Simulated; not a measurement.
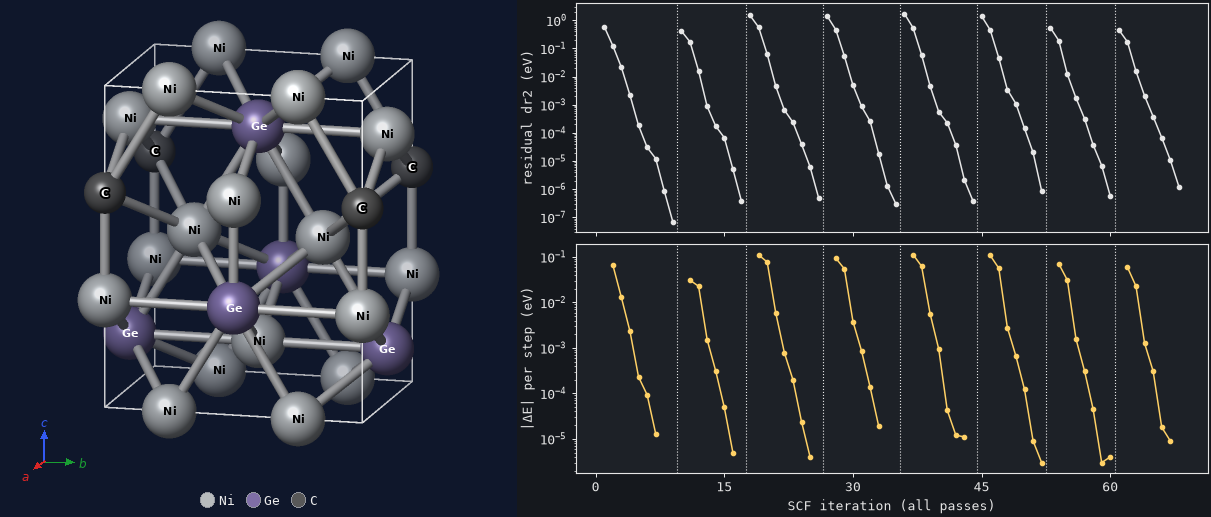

Beside the plot: the structure in its conventional cell.

The plot shows the SCF iterations of a calculation: density residual dr2, step-to-step change of the Harris–Foulkes energy. Each stretch between dotted lines is the SCF of one geometry step of a relaxation. Energy differences below 3 × 10⁻⁶ eV aren't drawn. The starting density is a sum of atomic densities corrected by a trained network.

- system: Ni8Ge3C (Pmm2, 12 atoms in the cell)
- method: DFT PBEsol, scalar-relativistic, plane waves, PAW; cutoff 420 eV, 10×6×6 k-mesh, Gaussian smearing of 0.1 eV, no spin polarisation

Was self-consistency reached?

It was still iterating, at step 68, when the time limit ended it. There are 8 passes, of 9, 8, 9, 9, 9, 8, 8 and 8 iterations. In pass 8, the residual is still falling at the last step (down to 1.3 × 10⁻⁶).

The PBEsol cell relaxation behind this (12 atoms in its input) was stopped at its time limit after 23 min of wall time on 2 threads of Intel Xeon at 2.5 GHz (Skylake/Cascade Lake), with a peak memory of 1.3 GiB. The host was shared, and the program was a development build.
